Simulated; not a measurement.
# Charge state +1 of B_Si in SiO2 (P3_121)

One charge state (+1) of a substitutional impurity in SiO2 (P3_121), run in a cell of 72 host atoms with 1 Si taken out and 1 B put in.

Main program and level: unnamed code; plane-wave PAW DFT, r2SCAN; relaxation and single points of a defect supercell at fixed charge in a uniform background.

## Step 1: The structure

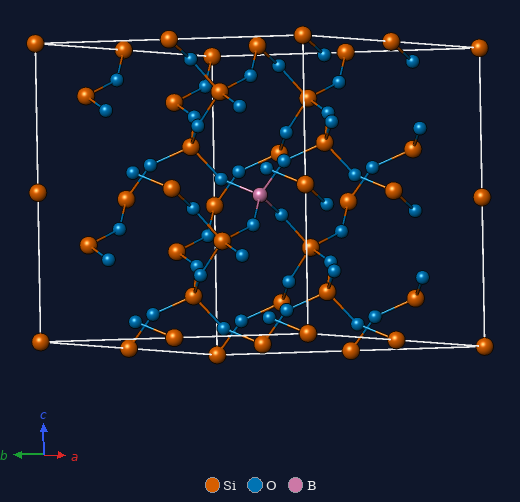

The starting structure, seen from a free direction (silicon orange, oxygen blue, boron pink). Bonds to atoms that aren't drawn are left out. Some periodic images of atoms are drawn too.

The cell holds 72 atoms: 23 Si, 48 O and 1 B. Its edges and angles: a = 9.842 Å, b = 9.842 Å, c = 10.833 Å, α = 90.0°, β = 90.0°, γ = 120.0°. It derives from SiO2 (space group P3_121). Nearest the centre at fractional (0.266, 0.266, 0.500): B10 at 0.00 Å, O9 at 1.61 Å, O14 at 1.61 Å, O16 at 1.62 Å, O4 at 1.62 Å, Si30 at 3.06 Å, Si38 at 3.06 Å, Si12 at 3.06 Å. The cell carries charge +1.

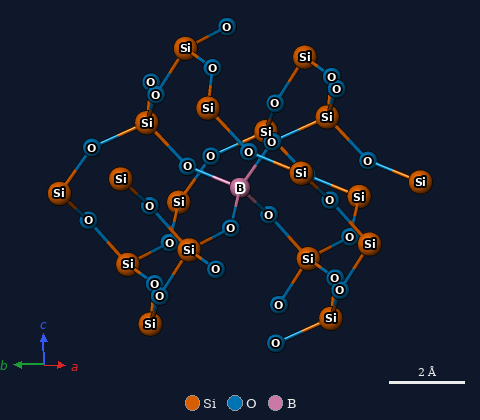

The atoms within 5 Å of the centre.

Screening for the image-charge correction: ε∞ = (2.49, 2.49, 2.52), ε0 = (4.64, 4.64, 4.86), computed on the host (DFPT, PBEsol, on the r2SCAN cell), and a cell off the functional's own equilibrium shifts the ionic part.

The cell's shortest repeat is 9.8 Å.

The total moment is held at 2 μB.

## Step 2: Relaxing the atoms, r2SCAN

Each atom starts 0.05 Å or so off its site in a random direction: a symmetric start keeps its symmetry, and would miss off-centre moves and Jahn–Teller distortions. Forces are taken at one point at (¼, ¼, ¼). The cell holds 1 electron fewer than the neutral one, with a uniform background that keeps it neutral on the whole. The moment is locked at 2 μB to get this spin state; other moments, where tried, are runs of their own.

File qp1_M2.relax/input.yaml:

```yaml
crystal:
  lattice:
    - [9.84220413, 0.0, 0.0]
    - [-4.92110207, 8.52359881, 0.0]
    - [0.0, 0.0, 10.83306953]
  atoms:
    - { symbol: Si, position: [0.26551436, 0.26551436, 0.0] }
    - { symbol: Si, position: [0.0, 0.23448564, 0.33333333] }
    - { symbol: Si, position: [0.23448564, 0.0, 0.16666667] }
    - { symbol: O, position: [0.13451903, 0.2066065, 0.39229212] }
    - { symbol: O, position: [0.2933935, 0.42791253, 0.05895878] }
    - { symbol: O, position: [0.07208747, 0.36548097, 0.22562545] }
    - { symbol: O, position: [0.2066065, 0.13451903, 0.10770788] }
    - { symbol: O, position: [0.36548097, 0.07208747, 0.27437455] }
    - { symbol: O, position: [0.42791253, 0.2933935, 0.44104122] }
    - { symbol: B, position: [0.26551436, 0.26551436, 0.5] }
    - { symbol: Si, position: [0.0, 0.23448564, 0.83333333] }
    - { symbol: Si, position: [0.23448564, 0.0, 0.66666667] }
    - { symbol: O, position: [0.13451903, 0.2066065, 0.89229212] }
    - { symbol: O, position: [0.2933935, 0.42791253, 0.55895878] }
    - { symbol: O, position: [0.07208747, 0.36548097, 0.72562545] }
    - { symbol: O, position: [0.2066065, 0.13451903, 0.60770788] }
    - { symbol: O, position: [0.36548097, 0.07208747, 0.77437455] }
    - { symbol: O, position: [0.42791253, 0.2933935, 0.94104122] }
    - { symbol: Si, position: [0.26551436, 0.76551436, 0.0] }
    - { symbol: Si, position: [0.0, 0.73448564, 0.33333333] }
    - { symbol: Si, position: [0.23448564, 0.5, 0.16666667] }
    - { symbol: O, position: [0.13451903, 0.7066065, 0.39229212] }
    - { symbol: O, position: [0.2933935, 0.92791253, 0.05895878] }
    - { symbol: O, position: [0.07208747, 0.86548097, 0.22562545] }
    - { symbol: O, position: [0.2066065, 0.63451903, 0.10770788] }
    - { symbol: O, position: [0.36548097, 0.57208747, 0.27437455] }
    - { symbol: O, position: [0.42791253, 0.7933935, 0.44104122] }
    - { symbol: Si, position: [0.26551436, 0.76551436, 0.5] }
    - { symbol: Si, position: [0.0, 0.73448564, 0.83333333] }
    - { symbol: Si, position: [0.23448564, 0.5, 0.66666667] }
    - { symbol: O, position: [0.13451903, 0.7066065, 0.89229212] }
    - { symbol: O, position: [0.2933935, 0.92791253, 0.55895878] }
    - { symbol: O, position: [0.07208747, 0.86548097, 0.72562545] }
    - { symbol: O, position: [0.2066065, 0.63451903, 0.60770788] }
    - { symbol: O, position: [0.36548097, 0.57208747, 0.77437455] }
    - { symbol: O, position: [0.42791253, 0.7933935, 0.94104122] }
    - { symbol: Si, position: [0.76551436, 0.26551436, 0.0] }
    - { symbol: Si, position: [0.5, 0.23448564, 0.33333333] }
    - { symbol: Si, position: [0.73448564, 0.0, 0.16666667] }
    - { symbol: O, position: [0.63451903, 0.2066065, 0.39229212] }
    - { symbol: O, position: [0.7933935, 0.42791253, 0.05895878] }
    - { symbol: O, position: [0.57208747, 0.36548097, 0.22562545] }
    - { symbol: O, position: [0.7066065, 0.13451903, 0.10770788] }
    - { symbol: O, position: [0.86548097, 0.07208747, 0.27437455] }
    - { symbol: O, position: [0.92791253, 0.2933935, 0.44104122] }
    - { symbol: Si, position: [0.76551436, 0.26551436, 0.5] }
    - { symbol: Si, position: [0.5, 0.23448564, 0.83333333] }
    - { symbol: Si, position: [0.73448564, 0.0, 0.66666667] }
    - { symbol: O, position: [0.63451903, 0.2066065, 0.89229212] }
    - { symbol: O, position: [0.7933935, 0.42791253, 0.55895878] }
    - { symbol: O, position: [0.57208747, 0.36548097, 0.72562545] }
    - { symbol: O, position: [0.7066065, 0.13451903, 0.60770788] }
    - { symbol: O, position: [0.86548097, 0.07208747, 0.77437455] }
    - { symbol: O, position: [0.92791253, 0.2933935, 0.94104122] }
    - { symbol: Si, position: [0.76551436, 0.76551436, 0.0] }
    - { symbol: Si, position: [0.5, 0.73448564, 0.33333333] }
    - { symbol: Si, position: [0.73448564, 0.5, 0.16666667] }
    - { symbol: O, position: [0.63451903, 0.7066065, 0.39229212] }
    - { symbol: O, position: [0.7933935, 0.92791253, 0.05895878] }
    - { symbol: O, position: [0.57208747, 0.86548097, 0.22562545] }
    - { symbol: O, position: [0.7066065, 0.63451903, 0.10770788] }
    - { symbol: O, position: [0.86548097, 0.57208747, 0.27437455] }
    - { symbol: O, position: [0.92791253, 0.7933935, 0.44104122] }
    - { symbol: Si, position: [0.76551436, 0.76551436, 0.5] }
    - { symbol: Si, position: [0.5, 0.73448564, 0.83333333] }
    - { symbol: Si, position: [0.73448564, 0.5, 0.66666667] }
    - { symbol: O, position: [0.63451903, 0.7066065, 0.89229212] }
    - { symbol: O, position: [0.7933935, 0.92791253, 0.55895878] }
    - { symbol: O, position: [0.57208747, 0.86548097, 0.72562545] }
    - { symbol: O, position: [0.7066065, 0.63451903, 0.60770788] }
    - { symbol: O, position: [0.86548097, 0.57208747, 0.77437455] }
    - { symbol: O, position: [0.92791253, 0.7933935, 0.94104122] }
  host:
    repeats: [2, 2, 2]
    atoms:
      - { symbol: Si, position: [0.53102872, 0.53102872, 0.0] }
      - { symbol: Si, position: [0.0, 0.46897128, 0.66666667] }
      # ... 7 more atoms of the perfect host
total_charge: 1
basis:
  ecutwfc: 500
  xc_grid: 2
hamiltonian:
  xc: r2scan
  pseudopotentials: { kind: paw, paw: { folder: soft_1 } }
kpoints:
  mp_grid: { grid: [1, 1, 1], shift: [0.25, 0.25, 0.25] }
magnetization:
  spin_polarized: true
  initial_magnetization: 2
  spin_locking: { lock_magnetization: hard }
scf:
  occupations: { method: fixed }
  max_iter: 80
output:
  forces: true
  charged_corrections:
    epsilon: [2.49, 2.49, 2.52]
    static_epsilon: [4.64, 4.64, 4.86]
    defect_position: [0.265514, 0.265514, 0.5]
relax:
  f_tol: 0.02
  max_steps: 80
  random_displacement: { amplitude: 0.05, seed: 957 }
checkpoint:
  write: "../qp1_M2.relax.run"
  compress: false
  write_wavefunctions: true
  write_every: 100000
```

The run is started by

```console
$ dft run input.yaml --threads 8 --pin off --max-ram 22609MiB --backend cpu --events-out ev --progress --plain --runs-dir out
```

Numbers of over 12 decimals in the logs are rounded to 6 here.

Log:

```text
[... repeated set-up lines and file paths are left out, and long positions are rounded to six places ...]
Warning: This run holds its total moment fixed (magnetization.spin_locking.lock_magnetization: hard) and mixes its density by anderson or broyden (scf.mixing.algorithm, typed or taken by auto). [...]
Engine: dft, aarch64-unknown-linux-gnu
Pseudopotentials: kind: paw
Pseudopotential: Si, paw, valence charge 4, recommended cutoff 500 eV (meta_gga), soft_1/Si.paw
Pseudopotential: O, paw, valence charge 6, recommended cutoff 500 eV (meta_gga), soft_1/O.paw
Pseudopotential: B, paw, valence charge 3, recommended cutoff 500 eV (meta_gga), soft_1/B.paw
Functional definition: r2SCAN
  parameter k0 = 0.174
  parameter k1 = 0.065
  parameter a1 = 4.9479
  exchange = r2scan_x(k0 = k0, k1 = k1, a1 = a1)
  correlation = r2scan_c
Crystal: 72 atoms, lattice volume = 908.797 Å³
Basis set: ecut = 500 eV, 23025 PW (Γ), exchange–correlation on 144×144×160 points (8 copies of the dense FFT grid, shifted against one another)
Bands: 264, of which v1, the nominal top of the filled ones, is band 191 counted from 1 (190 counted from 0)
Symmetry: 1 space group operations
k-points: 1
Non-local potential: Si, projectors of the file, l = 0: 2, l = 1: 2, l = 2: 1
Non-local potential: O, projectors of the file, l = 0: 2, l = 1: 2, l = 2: 1
Non-local potential: B, projectors of the file, l = 0: 2, l = 1: 2, l = 2: 1
PAW form: soft (Blöchl's): semilocal exchange-correlation on the pseudo side does not see the compensation charge
PAW frozen core: Si, regenerated for the run's functional (the file was generated under x = pbe(κ = 0.804, μ = 0.219515), c = pbe(β = 0.066725))
PAW frozen core: O, regenerated for the run's functional (the file was generated under x = pbe(κ = 0.804, μ = 0.219515), c = pbe(β = 0.066725))
PAW frozen core: B, regenerated for the run's functional (the file was generated under x = pbe(κ = 0.804, μ = 0.219515), c = pbe(β = 0.066725))
PAW one-centre angular grid: Si, 302 points (default); XC on 160 Gauss nodes
PAW one-centre angular grid: O, 302 points (default); XC on 160 Gauss nodes
PAW one-centre angular grid: B, 302 points (default); XC on 223 of its mesh's 2233 points in the sphere
Initial density: superposition of atomic densities (chi_scale 0.1, normalization cell, long waves kept (reshape's long-wave potential 0.11 eV rms))
Starting moments: Σ|m| = 2 μB on 72 of 72 sites
Initial wavefunctions: pseudopotential atomic-orbital guess
Functional: x = r2scan, c = r2scan; τ floored in thin density (d = 2e-4 eV/Å³)
SCF iter   1: F=—  HF=-42264.118625 eV  |F-HF|=—  |Δ(HF+E_count)|=         —  Δρ=6.92e-2 (↑6.70e-2 ↓6.92e-2)  dr2=1.51e2  dr2_τ=4.18e0  dr2_m=1.18e0  M=2.000 μB ∫|m|=2.084 μB  β_m=1.20  ethr=3.10e-3  ⟨swp⟩=7.0  Hψ=1742  notcnv=0  defer=140
preconditioner: auto → Resta (q_TF=auto, 2.361 Å⁻¹)  ε∞=2.6  [insulator: Δε(μ)=0.099 eV  Ē_g=19.078 eV  n_scr=212 (ndim 8)  ℏωp=24.1 eV  f_vac=0.006  ε∞_Penn≈2.6]
spin=Collinear: Resta preconditioning applied to the charge; magnetization (m = ρ↑ − ρ↓) channel mixes plain (no charge-response kernel on spin).
SCF iter   2: F=—  HF=-42233.935423 eV  |F-HF|=—  |Δ(HF+E_count)|=    3.02e1  Δρ=3.48e-2 (↑3.27e-2 ↓3.48e-2)  dr2=3.74e1  dr2_τ=5.16e-1  dr2_m=5.74e-1  M=2.000 μB ∫|m|=2.250 μB  β_m=1.20  ethr=3.10e-3  ⟨swp⟩=2.5  Hψ=936  notcnv=0  defer=140  κ⁻¹=1.0e0(r=1)
SCF iter   3: F=—  HF=-42231.844434 eV  |F-HF|=—  |Δ(HF+E_count)|=    2.09e0  Δρ=2.91e-2 (↑1.79e-2 ↓2.91e-2)  dr2=1.44e1  dr2_τ=2.70e-1  dr2_m=1.38e0  M=2.000 μB ∫|m|=2.586 μB  β_m=1.20  ethr=3.10e-3  ⟨swp⟩=2.5  Hψ=888  notcnv=0  defer=140  κ⁻¹=2.6e-1(r=2)
SCF iter   4: F=—  HF=-42231.901024 eV  |F-HF|=—  |Δ(HF+E_count)|=   5.66e-2  Δρ=1.72e-2 (↑1.46e-2 ↓1.72e-2)  dr2=4.95e0  dr2_τ=1.10e-1  dr2_m=3.17e-1  M=2.000 μB ∫|m|=2.364 μB  β_m=1.20  ethr=3.10e-3  ⟨swp⟩=2.5  Hψ=401  notcnv=0  defer=141  κ⁻¹=8.8e-2(r=3)
SCF iter   5: F=—  HF=-42232.342798 eV  |F-HF|=—  |Δ(HF+E_count)|=   4.42e-1  Δρ=1.38e-2 (↑1.06e-2 ↓1.38e-2)  dr2=2.81e0  dr2_τ=6.67e-2  dr2_m=2.15e-1  M=2.000 μB ∫|m|=2.358 μB  β_m=1.20  ethr=1.29e-3  ⟨swp⟩=2.0  Hψ=765  notcnv=0  defer=141  κ⁻¹=3.7e-2(r=4)
SCF iter   6: F=—  HF=-42232.484200 eV  |F-HF|=—  |Δ(HF+E_count)|=   1.41e-1  Δρ=8.61e-3 (↑7.94e-3 ↓8.61e-3)  dr2=1.20e0  dr2_τ=2.59e-2  dr2_m=2.73e-2  M=2.000 μB ∫|m|=2.312 μB  β_m=1.20  ethr=7.35e-4  ⟨swp⟩=2.0  Hψ=472  notcnv=0  defer=142  κ⁻¹=6.7e-3(r=5)
SCF iter   7: F=—  HF=-42232.709341 eV  |F-HF|=—  |Δ(HF+E_count)|=   2.25e-1  Δρ=1.07e-2 (↑3.40e-3 ↓1.07e-2)  dr2=1.38e0  dr2_τ=3.31e-2  dr2_m=2.48e-1  M=2.000 μB ∫|m|=2.389 μB  β_m=1.20  ethr=3.14e-4  ⟨swp⟩=3.0  Hψ=690  notcnv=0  defer=142  κ⁻¹=6.4e-3(r=6)
SCF iter   8: F=—  HF=-42232.727125 eV  |F-HF|=—  |Δ(HF+E_count)|=   1.78e-2  Δρ=6.31e-3 (↑1.94e-3 ↓6.31e-3)  dr2=6.01e-1  dr2_τ=9.38e-3  dr2_m=7.00e-2  M=2.000 μB ∫|m|=2.350 μB  β_m=1.20  ethr=3.14e-4  ⟨swp⟩=2.0  Hψ=618  notcnv=0  defer=142  κ⁻¹=9.3e-4(r=7)
SCF iter   9: F=—  HF=-42232.713026 eV  |F-HF|=—  |Δ(HF+E_count)|=   1.41e-2  Δρ=3.16e-3 (↑1.18e-3 ↓3.16e-3)  dr2=1.74e-1  dr2_τ=2.91e-3  dr2_m=2.09e-2  M=2.000 μB ∫|m|=2.328 μB  β_m=1.20  ethr=1.57e-4  ⟨swp⟩=2.5  Hψ=624  notcnv=0  defer=142  κ⁻¹=6.2e-4(r=8)
[...]
relax step  16: F+E_penalty+E_count = -42237.27174900 eV  Δ(F+E_penalty+E_count) = -8.524e-4 eV  max|allowed force component| = 2.420e-2 eV/Å  Δτ_max = 0.0307 Å  (13 SCF iters, dr2 threshold 6.02e-7 eV, accepted)
[...]
relax step  17: F+E_penalty+E_count = -42237.27210407 eV  Δ(F+E_penalty+E_count) = -3.551e-4 eV  max|allowed force component| = 1.850e-2 eV/Å  Δτ_max = 0.0043 Å  (10 SCF iters, accepted)
NSCF: frozen V_eff on 1 k-points
the band table was solved once a step of the walk had ended and its energy, with any forces and stress, was formed, with the checks that follow a solve (2800 applications of the Hamiltonian). They found nothing against the state; [...]
iter 1 solved again at ethr=4.69e-12 eV; its pass at ethr=3.10e-3 eV (dr2=1.79e-8 eV) is discarded
SCF iter   1: F=—  HF=-42237.272104 eV  |F-HF|=—  |Δ(HF+E_count)|=         —  Δρ=9.98e-7 (↑9.73e-7 ↓9.98e-7)  dr2=1.80e-8  dr2_τ=4.77e-10  dr2_m=3.36e-10  M=2.000 μB ∫|m|=2.293 μB  β_m=1.20  ethr=4.69e-12  ⟨swp⟩=1.0  Hψ=1468  notcnv=0
SCF iter   2: F=-42237.272104 eV  HF=-42237.272104 eV  |F-HF|=1.20e-8  |Δ(HF+E_count)|=   8.59e-9  Δρ=7.02e-7 (↑6.95e-7 ↓7.02e-7)  dr2=9.53e-9  dr2_τ=2.27e-10  dr2_m=4.66e-11  M=2.000 μB ∫|m|=2.293 μB  ethr=4.69e-12  ⟨swp⟩=2.0  Hψ=918  notcnv=0
SCF 18 converged in 2 iterations: F = -42237.272104 eV  dr2 = 9.53e-9
NSCF: frozen V_eff on 1 k-points
the band table was solved once a step of the walk had ended and its energy, with any forces and stress, was formed, with the checks that follow a solve (1857 applications of the Hamiltonian). They found nothing against the state; [...]
SCF converged after 2 iterations
Stability not checked: this state was not tested for a lower state beside it, because the mixer in use, unlike msr1, does not test its closes by its own steps (another_mixer; see scf.mixing.algorithm and scf.lower_state_search)
Magnetization: 2.0000 μB (192.0000 up, 190.0000 down)
Absolute magnetization: 2.2926 μB (∫|ρ↑−ρ↓|, with the PAW one-centre terms)
Spin contamination: 0.0085 ħ² per cell (⟨S²⟩ above its minimum at these occupations)
Per-site moments (μB) at R_I (Å): [(-0.00018089, 0.663870), (-0.00196455, 0.663011), (-0.000211118, 0.664098), [... 69 left out ...]
Free energy (F): -42237.272104 eV
Harris-Foulkes:  -42237.272104 eV  (|F-HF|=1.20e-8)
Internal energy: -42237.272104 eV  (E = F + TS)
E sigma→0 (E₀):  -42237.272104 eV
Fermi energy:    1.891897 (↑ 1.870451, ↓ 1.891897) eV
--- Per-component energies (eV) ---
  E_band       = -2005.389851
  E_kinetic    = 9377.146966
  E_local      = -23605.215100  (includes V_loc(G=0)·N_el)
  E_nonlocal   = 2976.289118
  E_hartree    = 8657.480005
  E_xc         = -4683.930717
  E_vxc        = -6190.513355  (∫ρ·V_xc dr)
  E_paw        = -19961.984077  (= ΣΔE_a)
  E_vpaw       = -2266.499902  (= ΣTr[D̂ρ^β])
  E_aug_tail   = 0.013483  (compensation charges beyond the density's cutoff)
  E_vtau       = 388.429623  (kinetic-family band-sum trace: ∫τ·v_τ [+ j·A + Jᵃ·Aᵃ] dr)
  E_ewald      = -14993.762204
  E_core_change = -3.309578  (= ΣΔE_core)
  E_smearing   = -0.000000  (= −TS)
  E_closure    = 0.000000  (closes the sum)
  E_deformation_potential = 11.723310  (in the stress; not in F)
  Σ components = -42237.272104   (vs F -42237.272104, Δ=0.00e0)
--- Forces (eV/Å), atoms counted from 1 ---
  atom   1  Si    -0.00004320     0.00940122     0.00473596
  atom   2  Si     0.01776191     0.00209674     0.00588204
  [... 1 atom left out ...]
  atom   4  O      0.00291478    -0.00782909     0.00098545
  [... 4 atoms left out ...]
  atom   9  O     -0.00624709    -0.00010252    -0.00020763
  atom  10  B     -0.00818168     0.00363372    -0.00095613
  [... 1 atom left out ...]
  atom  12  Si    -0.00957924     0.00414304    -0.01399474
  [... 1 atom left out ...]
  atom  14  O      0.00758944    -0.00445869    -0.00646173
  [... 1 atom left out ...]
  atom  16  O     -0.00172666     0.01072382     0.00686814
  [... 13 atoms left out ...]
  atom  30  Si     0.00300000    -0.01846974     0.00429598
  [... 1 atom left out ...]
  atom  32  O      0.00086495    -0.00294374     0.00215292
  [... 5 atoms left out ...]
  atom  38  Si    -0.01056686     0.00082431    -0.01121338
  [... 34 atoms left out ...]
  max |Σ_I F_I| component: 2.80e-3 eV/Å
--- Charged-cell corrections in eV (Makov–Payne, q = +1.000 e, ε = [4.640, 4.640, 4.860]) ---
  F (periodic)     = -42237.272104  (uncorrected; the corrections below are reported, never added to it)
  E_corr1          = +0.447975  (monopole, q²α_M/2ε̄L, of the cell on which ε is isotropic)
  F Makov-Payne    = -42236.824130  (F + E_corr1; no measured alignment; for a localised charge, not one spread in a band: unchecked)
  no potential alignment in this run, which stands beside a crystal: run the host's input off dft write-host-input, and read the two finished runs by dft place-levels (neither reads a slab, a wire or a sheet, whose cell leaves a vacuum)
--- Band table (eV) ---
  k-point 0 ↑: bands = ["-18.9971", "-18.2771", "-18.2502", "-18.1527", [... 256 left out ...] "14.8759", "14.9397", "14.9574", "15.0333"]
  k-point 0 ↓: bands = ["-18.5113", "-18.1933", "-18.1736", "-18.0904", [... 256 left out ...] "14.8915", "14.9569", "14.9703", "15.0473"]
--- Relaxed structure (17 steps of the walk, 15 accepted, 0 SCFs on fresh bases) ---
  F+E_penalty+E_count = -42237.27210407 eV   max|allowed force component| = 1.850e-2 eV/Å
  atoms:
    - { symbol: Si, position: [0.261483, 0.262462, -0.000190] }
    - { symbol: Si, position: [0.001750, 0.236265, 0.337584] }
    [... 1 atom left out ...]
    - { symbol: O, position: [0.137089, 0.213847, 0.407496] }
    [... 4 atoms left out ...]
    - { symbol: O, position: [0.403143, 0.294394, 0.433325] }
    - { symbol: B, position: [0.258756, 0.257457, 0.498405] }
    [... 1 atom left out ...]
    - { symbol: Si, position: [0.236372, -0.000193, 0.662850] }
    [... 1 atom left out ...]
    - { symbol: O, position: [0.290523, 0.395017, 0.570714] }
    [... 1 atom left out ...]
    - { symbol: O, position: [0.214627, 0.131975, 0.586260] }
    [... 13 atoms left out ...]
    - { symbol: Si, position: [0.233473, 0.485063, 0.667504] }
    [... 1 atom left out ...]
    - { symbol: O, position: [0.286562, 0.909724, 0.565383] }
    [... 5 atoms left out ...]
    - { symbol: Si, position: [0.486904, 0.234065, 0.332547] }
    [... 34 atoms left out ...]
```

It took 7.9 min on 8 threads of Arm Neoverse V2, shared host; peak memory 3.7 GiB.

(Continued in part 2 of 2.)

[Logs are printed without paths, hosts, clocks, repeated set-up lines and the standing remarks that a program may print on its own settings, such as how far it seeks lower states.]

[Hosts, paths, dates, database ids (printed as entryN), source tags and the programs' standing remarks are cut or masked in the printed files.]

[A defect's name tells the site on which it was built; relaxed atoms can leave that site.]

[For some hosts the program warned that the k-mesh of the response run may be too coarse for force constants and the static dielectric constant; such warnings are not shown here.]
